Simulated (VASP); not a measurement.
# Driving VASP from ASE on GaSb, part 2 of 3

Do ASE scripts that read GaSb from different structure formats give one answer, and do several routes find one equilibrium volume? All runs use PBEsol. Left out of this account: 1 further run (self-consistent run: a reference on another mesh). The start is a computed cell from the Materials Project.

VASP 6.6.1, plane waves and PAW; the level of theory is named at each step.

So far. Step 3 (Self-consistent run (PBEsol, through ASE), try 2): The energy lies +0.73 meV an atom from the first script, since this cell and mesh sample the zone at other points.

### 4. Full relaxation (PBEsol, through ASE)

Level of this step: PBEsol; plane waves and PAW (Ga_d, Sb) (VASP).

System of this step: GaSb. Symmetry: F-43m, No. 216, cubic system. The conventional cell has a = 6.137 Å, b = 6.137 Å, c = 6.137 Å, α = 90.00°, β = 90.00°, γ = 90.00°. Ga has 4 Sb at 2.66 Å nearest. Sb has 4 Ga at 2.66 Å nearest. Farther neighbours are not listed.

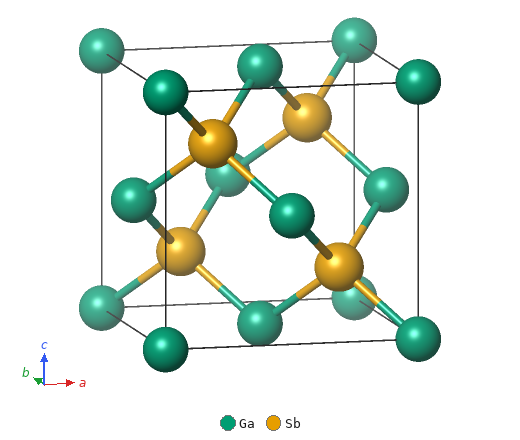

The cell of this step (gallium teal, antimony orange). Bonds to atoms that aren't drawn are left out. Some periodic images of atoms are drawn too.

The start need not lie at this functional's minimum. ISIF = 3 frees volume, shape and positions, and EDIFFG sets the threshold on forces and stress at which the search stops.

Contents of run.py:

```python
import numpy as np
from ase.calculators.vasp import Vasp
from ase.io import read

atoms = read('GaSb.cif')

calc = Vasp(
    xc='pbesol',
    pp='PBE',
    prec='Accurate',
    encut=400,
    ediff=1e-06,
    nelm=100,
    ismear=-1,
    sigma=0.05,
    lreal=False,
    algo='Normal',
    nbands=15,
    lorbit=11,
    lwave=False,
    lcharg=False,
    kpar=2,
    ibrion=2,
    nsw=60,
    isif=3,
    ediffg=-0.01,
    pp_version='64',
    setups={'Ga': '_d', 'Sb': ''},
    kpts=(11, 11, 11),
    gamma=True,
    txt='vasp.out',
)
atoms.calc = calc

print("energy (eV):", round(atoms.get_potential_energy(), 6))
print("Fermi level (eV):", round(calc.get_fermi_level(), 4))
print("forces (eV/A):")
print(np.round(atoms.get_forces(), 4))
print("stress (GPa, Voigt, tension positive):", np.round(atoms.get_stress() * 160.21766, 3))
print("cell (A, degrees):", np.round(atoms.cell.cellpar(), 4))
print("volume (A^3):", round(atoms.get_volume(), 4))
print("positions:")
print(np.round(atoms.get_scaled_positions(), 5))
```

Contents of GaSb.cif:

```cif
data_GaSb
_cell_length_a 4.33966184
_cell_length_b 4.33966184
_cell_length_c 4.33966184
_cell_angle_alpha 60.00000000
_cell_angle_beta 60.00000000
_cell_angle_gamma 60.00000000
_space_group_name_H-M_alt 'P1'
_space_group_name_Hall 'P 1'
_space_group_IT_number 1
loop_
_space_group_symop_operation_xyz
'x,y,z'
loop_
_atom_site_label
_atom_site_type_symbol
_atom_site_symmetry_multiplicity
_atom_site_Wyckoff_symbol
_atom_site_fract_x
_atom_site_fract_y
_atom_site_fract_z
_atom_site_occupancy
Ga1 Ga 1 a 0.0000000000 0.0000000000 0.0000000000 1
Sb1 Sb 1 a 0.7500000000 0.7500000000 0.7500000000 1
```

Potentials, in the order of the species: Ga_d and Sb (PBE family, release 64).

Run with:

```
$ export ASE_VASP_COMMAND="mpirun -np 2 vasp_std"
$ python run.py
```

Log:

```text
energy (eV): -8.153563
Fermi level (eV): 4.8599
forces (eV/A):
[[-0.  0. -0.]
 [ 0. -0.  0.]]
stress (GPa, Voigt, tension positive): [-0.014 -0.014 -0.014 -0.    -0.    -0.   ]
cell (A, degrees): [ 4.3191  4.3191  4.3191 60.     60.     60.    ]
volume (A^3): 56.9728
positions:
[[0.   0.   0.  ]
 [0.75 0.75 0.75]]
```

The job ended after 34 s (2 MPI ranks of AMD EPYC 7R43, shared host; peak memory 0.3 GiB).

ASE turned this into the INCAR:

```
ENCUT = 400.000000
SIGMA = 0.050000
EDIFF = 1.00e-06
EDIFFG = -1.00e-02
ALGO = Normal
GGA = PS
PREC = Accurate
IBRION = 2
ISIF = 3
ISMEAR = -1
KPAR = 2
LORBIT = 11
NBANDS = 15
NELM = 100
NSW = 60
LCHARG = .FALSE.
LWAVE = .FALSE.
LREAL = .FALSE.
```

The KPOINTS that ASE wrote:

```
KPOINTS created by Atomic Simulation Environment
0
Gamma
11 11 11
0 0 0
```

VASP's own log, vasp.out:

```text
[banner, memory and clock lines left out]
running    2 mpi-ranks, on    1 nodes
 distrk:  each k-point on    1 cores,    2 groups
 distr:  one band on    1 cores,    1 groups

 POSCAR found type information on POSCAR GaSb
 POSCAR found :  2 types and       2 ions
 [... a notice as in an earlier step ...]

 LDA part: xc-table for (Slater+PW92), standard interpolation
 POSCAR, INCAR and KPOINTS ok, starting setup
 FFT: planning ... GRIDC
 FFT: planning ... GRID_SOFT
 FFT: planning ... GRID
 WAVECAR not read
 entering main loop
       N       E                     dE             d eps       ncg     rms          rms(c)
DAV:   1     0.722263155840E+02    0.72226E+02   -0.76446E+03  1696   0.126E+03
DAV:   2    -0.282155448154E+01   -0.75048E+02   -0.72678E+02  1918   0.265E+02
DAV:   3    -0.815598495330E+01   -0.53344E+01   -0.53119E+01  1995   0.620E+01
DAV:   4    -0.824736197927E+01   -0.91377E-01   -0.91364E-01  2056   0.918E+00
DAV:   5    -0.824959008016E+01   -0.22281E-02   -0.22281E-02  2158   0.126E+00    0.309E+00
DAV:   6    -0.817681571443E+01    0.72774E-01   -0.87033E-02  2178   0.512E+00    0.181E+00
DAV:   7    -0.815164418461E+01    0.25172E-01   -0.42927E-02  2072   0.194E+00    0.363E-01
DAV:   8    -0.815164955457E+01   -0.53700E-05   -0.48450E-03  2221   0.867E-01    0.951E-02
DAV:   9    -0.815193262257E+01   -0.28307E-03   -0.44620E-04  1911   0.175E-01    0.361E-02
DAV:  10    -0.815192874237E+01    0.38802E-05   -0.19466E-05  2247   0.404E-02    0.102E-02
DAV:  11    -0.815193821067E+01   -0.94683E-05   -0.12157E-05  1869   0.250E-02    0.423E-03
DAV:  12    -0.815193837905E+01   -0.16838E-06   -0.48582E-07  1708   0.712E-03
   1 F= -.81519384E+01 E0= -.81517884E+01  d E =-.815194E+01
 curvature:   0.00 expect dE= 0.000E+00 dE for cont linesearch  0.000E+00
 trial: gam= 0.00000 g(F)=  0.781E-46 g(S)=  0.466E-02 ort = 0.000E+00 (trialstep = 0.100E+01)
 search vector abs. value=  0.466E-02
 bond charge predicted
       N       E                     dE             d eps       ncg     rms          rms(c)
DAV:   1    -0.820663831813E+01   -0.54700E-01   -0.66621E-01  2107   0.131E+01    0.133E+00
DAV:   2    -0.816471326741E+01    0.41925E-01   -0.79279E-02  2072   0.544E+00    0.597E-01
DAV:   3    -0.815473332266E+01    0.99799E-02   -0.99005E-03  2142   0.157E+00    0.146E-01
DAV:   4    -0.815360846755E+01    0.11249E-02   -0.11394E-03  1856   0.414E-01    0.471E-02
DAV:   5    -0.815351029406E+01    0.98173E-04   -0.81832E-05  2038   0.109E-01    0.115E-02
DAV:   6    -0.815350943260E+01    0.86146E-06   -0.71727E-06  2129   0.409E-02
   2 F= -.81535094E+01 E0= -.81533789E+01  d E =-.157105E-02
 trial-energy change:   -0.001571  1 .order   -0.001811   -0.004655    0.001034
 step:   0.7741(harm=  0.8183)  dis= 0.00000  next Energy=    -8.153629 (dE=-0.169E-02)
 bond charge predicted
       N       E                     dE             d eps       ncg     rms          rms(c)
DAV:   1    -0.815640845313E+01   -0.28982E-02   -0.34701E-02  2100   0.307E+00    0.297E-01
DAV:   2    -0.815428968142E+01    0.21188E-02   -0.37959E-03  2079   0.114E+00    0.136E-01
DAV:   3    -0.815376340812E+01    0.52627E-03   -0.57212E-04  2135   0.384E-01    0.307E-02
DAV:   4    -0.815370697689E+01    0.56431E-04   -0.60578E-05  1990   0.102E-01    0.103E-02
DAV:   5    -0.815370153326E+01    0.54436E-05   -0.39135E-06  1988   0.237E-02    0.274E-03
DAV:   6    -0.815370139355E+01    0.13971E-06   -0.49748E-07  1008   0.117E-02
   3 F= -.81537014E+01 E0= -.81535631E+01  d E =-.176301E-02
 curvature:  -0.38 expect dE=-0.690E-06 dE for cont linesearch -0.690E-06
 trial: gam= 0.00000 g(F)=  0.545E-45 g(S)=  0.179E-05 ort =-0.913E-04 (trialstep = 0.955E+00)
 search vector abs. value=  0.179E-05
 reached required accuracy - stopping structural energy minimisation
```

OUTCAR, selected parts (step 4):

```text
  LATTYP: Found a face centered cubic cell.
 ALAT       =     6.1372086302

The static configuration has the point symmetry T_d .

 Found     56 irreducible k-points:

   NELECT =      18.0000    total number of electrons

 E-fermi :   4.8599

 k-point     1 :       0.0000    0.0000    0.0000
  band No.  band energies     occupation
    ...
      6      -6.7586      2.00000
      7       4.7794      1.66689
      8       4.7794      1.66687
      9       4.7794      1.66687
     10       4.8036      1.50999
     11       7.5352      0.00000
     12       7.5352      0.00000
     13       7.5352      0.00000
     14      10.4105      0.00000
     15      13.3894      0.00000

 k-point     2 :       0.0909    0.0000   -0.0000
  band No.  band energies     occupation
    ...
      5     -10.1738      2.00000
      6      -6.6728      2.00000
      7       3.3325      2.00000
      8       4.6323      1.97912
      9       4.6323      1.97912
     10       5.7075      0.00000
     11       7.7361      0.00000
     12       7.7361      0.00000
     13       7.8427      0.00000
     14      10.9081      0.00000
    ...

  Total        0.0049758      0.0049758      0.0049758      0.0000000      0.0000000      0.0000000
  in kB        0.1399271      0.1399271      0.1399271      0.0000000      0.0000000      0.0000000
  external PRESSURE =       0.1399271 kB  Pullay stress =       0.0000000 kB

  energy-cutoff  :      400.00
  volume of cell :       56.97
      direct lattice vectors                 reciprocal lattice vectors
     4.319109813 -0.000000000 -0.000000000     0.231529191 -0.133673441 -0.094521396
     2.159554907  3.740458820  0.000000000     0.000000000  0.267346881 -0.094521396
     2.159554907  1.246819607  3.526538395     0.000000000 -0.000000000  0.283564189

 POSITION                                       TOTAL-FORCE (eV/Angst)
 -----------------------------------------------------------------------------------
      0.00000      0.00000      0.00000        -0.000000      0.000000     -0.000000
      6.47866      3.74046      2.64490         0.000000     -0.000000      0.000000
 -----------------------------------------------------------------------------------
    total drift:                               -0.000002     -0.000001     -0.000001

  FREE ENERGIE OF THE ION-ELECTRON SYSTEM (eV)
  ---------------------------------------------------
  free  energy   TOTEN  =        -8.1537013935 eV

  energy  without entropy=       -8.1534248845  energy(sigma->0) =       -8.15356314

 reached required accuracy - stopping structural energy minimisation

 total charge
# of ion       s       p       d       tot
------------------------------------------
    1        0.911   0.769   9.963  11.643
    2        1.131   1.338   0.028   2.497
--------------------------------------------------
tot          2.042   2.107   9.991  14.140

[... 5 parts as in an earlier step ...]

[... 6 further parts left out ...]
```

CONTCAR:

```
Ga Sb
   1.00000000000000
     4.3191098134089030   -0.0000000000000000   -0.0000000000000000
     2.1595549067044519    3.7404588201467761    0.0000000000000000
     2.1595549067044519    1.2468196067155923    3.5265383952997573
  Ga              Sb
     1     1
Direct
     0.0000000000000000    0.0000000000000000    0.0000000000000000
     0.7500000000000000    0.7500000000000000    0.7500000000000000
```

The run keeps the 24 symmetry operations of its start, so it cannot find a distortion of lower symmetry.

Relaxation path:

| step | energy less that of the first step (eV) | largest force (eV/Å) | pressure (GPa) | volume (Å³) |
| --- | --- | --- | --- | --- |
| 1 | 0.0000 | 0.0000 | -0.70 | 57.79 |
| 2 | -0.0016 | 0.0000 | 0.16 | 56.74 |
| 3 | -0.0018 | 0.0000 | 0.01 | 56.97 |

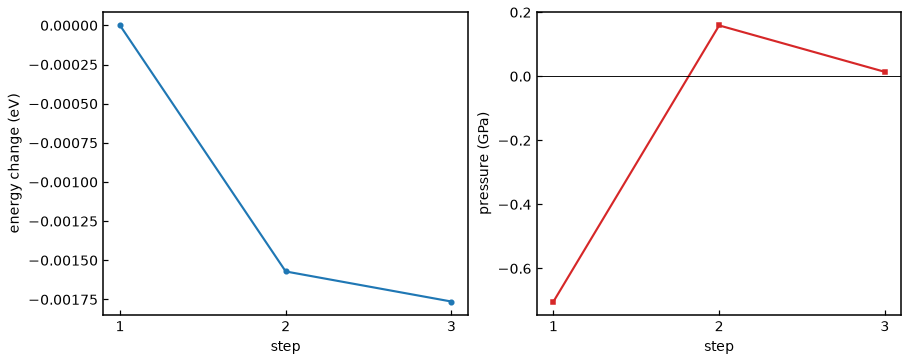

Energy and pressure along the relaxation.

| conventional cell, symmetrised | before | after | change |
| --- | --- | --- | --- |
| a (Å) | 6.137 | 6.108 | -0.5 % |
| b (Å) | 6.137 | 6.108 | -0.5 % |
| c (Å) | 6.137 | 6.108 | -0.5 % |
| volume (Å³/atom) | 28.89 | 28.49 | -1.4 % |

Final coordinates:

```
Ga Sb
1.0
     4.31911    0.00000    0.00000
     2.15955    3.74046    0.00000
     2.15955    1.24682    3.52654
Ga Sb
1 1
Direct
  0.00000 0.00000 0.00000
  0.75000 0.75000 0.75000
```

This step gave:

```
electrons                       : 18
bands                           : 15
irreducible k-points            : 56
free energy (TOTEN)             : -8.154 eV
energy at zero smearing         : -8.154 eV
Fermi energy                    : 4.860 eV
pressure                        : 0.01399 GPa
SCF cycles over all ionic steps : 24
```

It ends with forces that vanish by symmetry and a pressure of 0.01 GPa.

### 5. Equation of state by an ASE loop (PBEsol)

An ASE loop scales the volume and fits the energies, which gives the bulk modulus from energies alone.

Contents of run.py:

```python
import numpy as np
from ase.calculators.vasp import Vasp
from ase.io import read
from ase.eos import EquationOfState
from ase.units import GPa

atoms = read('structure.vasp')

calc = Vasp(
    xc='pbesol',
    pp='PBE',
    prec='Accurate',
    encut=400,
    ediff=1e-06,
    nelm=100,
    ismear=-1,
    sigma=0.05,
    lreal=False,
    algo='Normal',
    nbands=15,
    lorbit=11,
    lwave=False,
    lcharg=False,
    kpar=2,
    isif=2,
    pp_version='64',
    setups={'Ga': '_d', 'Sb': ''},
    kpts=(11, 11, 11),
    gamma=True,
    txt='vasp.out',
)
atoms.calc = calc

cell, volumes, energies = atoms.get_cell(), [], []
for x in [0.94, 0.96, 0.98, 1.0, 1.02, 1.04, 1.06]:
    atoms.set_cell(cell * x ** (1 / 3), scale_atoms=True)
    volumes.append(atoms.get_volume())
    energies.append(atoms.get_potential_energy())
    print(f"{x:.2f}  V = {volumes[-1]:.4f} A^3  E = {energies[-1]:.6f} eV")
v0, e0, b0 = EquationOfState(volumes, energies, eos="birchmurnaghan").fit()
print(f"V0 = {v0:.4f} A^3  E0 = {e0:.6f} eV  B0 = {b0 / GPa:.2f} GPa")
```

Contents of structure.vasp:

```
GaSb
1.0
    0.0000000000      3.0686043160      3.0686043160
    3.0686043160      0.0000000000      3.0686043160
    3.0686043160      3.0686043160      0.0000000000
Ga Sb
1 1
Direct
    0.0000000000      0.0000000000      0.0000000000
    0.7500000000      0.7500000000      0.7500000000
```

Log:

```text
0.94  V = 54.3226 A^3  E = -8.128060 eV
0.96  V = 55.4784 A^3  E = -8.144500 eV
0.98  V = 56.6342 A^3  E = -8.152094 eV
1.00  V = 57.7900 A^3  E = -8.151788 eV
1.02  V = 58.9458 A^3  E = -8.144488 eV
1.04  V = 60.1016 A^3  E = -8.130813 eV
1.06  V = 61.2574 A^3  E = -8.111538 eV
V0 = 57.1623 A^3  E0 = -8.152889 eV  B0 = 51.33 GPa
```

The job ended after 1.8 min (2 MPI ranks; peak memory 0.32 GiB; 3.4 min of CPU time).

ASE turned this into the INCAR:

```
ENCUT = 400.000000
SIGMA = 0.050000
EDIFF = 1.00e-06
ALGO = Normal
GGA = PS
PREC = Accurate
ISIF = 2
ISMEAR = -1
KPAR = 2
LORBIT = 11
NBANDS = 15
NELM = 100
LCHARG = .FALSE.
LWAVE = .FALSE.
LREAL = .FALSE.
```

The KPOINTS that ASE wrote:

```
KPOINTS created by Atomic Simulation Environment
0
Gamma
11 11 11
0 0 0
```

VASP's own log, vasp.out (the last of its runs):

```text
[banner, memory and clock lines left out]
running    2 mpi-ranks, on    1 nodes
 distrk:  each k-point on    1 cores,    2 groups
 distr:  one band on    1 cores,    1 groups

 POSCAR found type information on POSCAR GaSb
 POSCAR found :  2 types and       2 ions
 [... a notice as in an earlier step ...]

 LDA part: xc-table for (Slater+PW92), standard interpolation
 POSCAR, INCAR and KPOINTS ok, starting setup
 FFT: planning ... GRIDC
 FFT: planning ... GRID_SOFT
 FFT: planning ... GRID
 WAVECAR not read
 WARNING: random wavefunctions but no delay for mixing, default for NELMDL
 entering main loop
       N       E                     dE             d eps       ncg     rms          rms(c)
DAV:   1     0.723338896833E+02    0.72334E+02   -0.76957E+03  1704   0.124E+03
DAV:   2    -0.276169282439E+01   -0.75096E+02   -0.72729E+02  1925   0.261E+02
DAV:   3    -0.810652780953E+01   -0.53448E+01   -0.53288E+01  2037   0.623E+01
DAV:   4    -0.819540975514E+01   -0.88882E-01   -0.88869E-01  1991   0.903E+00
DAV:   5    -0.819773197243E+01   -0.23222E-02   -0.23222E-02  2210   0.127E+00    0.287E+00
DAV:   6    -0.813285014338E+01    0.64882E-01   -0.85922E-02  2172   0.490E+00    0.166E+00
DAV:   7    -0.811153425934E+01    0.21316E-01   -0.36295E-02  2086   0.177E+00    0.357E-01
DAV:   8    -0.811145300810E+01    0.81251E-04   -0.45961E-03  2239   0.818E-01    0.780E-02
DAV:   9    -0.811174170466E+01   -0.28870E-03   -0.41533E-04  1911   0.175E-01    0.288E-02
DAV:  10    -0.811175284343E+01   -0.11139E-04   -0.25236E-05  2200   0.457E-02    0.705E-03
DAV:  11    -0.811176026720E+01   -0.74238E-05   -0.95289E-06  1883   0.199E-02    0.388E-03
DAV:  12    -0.811176062953E+01   -0.36234E-06   -0.75830E-07  1743   0.855E-03
   1 F= -.81117606E+01 E0= -.81115380E+01  d E =-.445269E-03
```

Parts of OUTCAR (step 5):

```text
   ENCUT  =  400.0 eV  29.40 Ry    5.42 a.u.   7.22  7.22  7.22*2*pi/ulx,y,z

   NELECT =      18.0000    total number of electrons

 E-fermi :   4.1252

 k-point     1 :       0.0000    0.0000    0.0000
  band No.  band energies     occupation
    ...
      6      -6.9877      2.00000
      7       3.5897      1.99996
      8       4.0659      1.53244
      9       4.0659      1.53242
     10       4.0659      1.53242
     11       6.8367      0.00000
     12       6.8367      0.00000
     13       6.8367      0.00000
     14       9.6230      0.00000
     15      12.5324      0.00000

  Total       -1.2133436     -1.2133436     -1.2133436     -0.0000000      0.0000000     -0.0000000
  in kB      -31.7348057    -31.7348057    -31.7348057     -0.0000000      0.0000000     -0.0000000
  external PRESSURE =     -31.7348057 kB  Pullay stress =       0.0000000 kB

 POSITION                                       TOTAL-FORCE (eV/Angst)
 -----------------------------------------------------------------------------------
      0.00000      0.00000      0.00000         0.000000      0.000000     -0.000000
      4.69318      4.69318      4.69318        -0.000000     -0.000000      0.000000
 -----------------------------------------------------------------------------------
    total drift:                                0.000000      0.000000      0.000000

  FREE ENERGIE OF THE ION-ELECTRON SYSTEM (eV)
  ---------------------------------------------------
  free  energy   TOTEN  =        -8.1117606295 eV

  energy  without entropy=       -8.1113153606  energy(sigma->0) =       -8.11153800

[... 3 parts as in an earlier step ...]

[... 13 further parts left out ...]
```

Numbers from this step:

- bulk modulus: 51.33 GPa
- equilibrium volume of the fit: 28.58 Å³/atom

The fitted volume lies +0.33 % from the relaxed one.

(Continued in part 3 of 3.)

[Lines on the potential files, build, host, timing and source positions are cut from VASP's logs without a mark.]

[Logs are printed without paths, hosts, clocks, repeated set-up lines and the standing remarks that a program may print on its own settings, such as how far it seeks lower states.]

[Hosts, paths, dates, database ids (printed as entryN), source tags and the programs' standing remarks are cut or masked in the printed files.]

[A measured line is paired with the nearest computed mode of its activity, which favours agreement.]

[In band tables of VASP the shares of atoms and orbitals are scaled to a sum of 1 inside the atoms' spheres.]
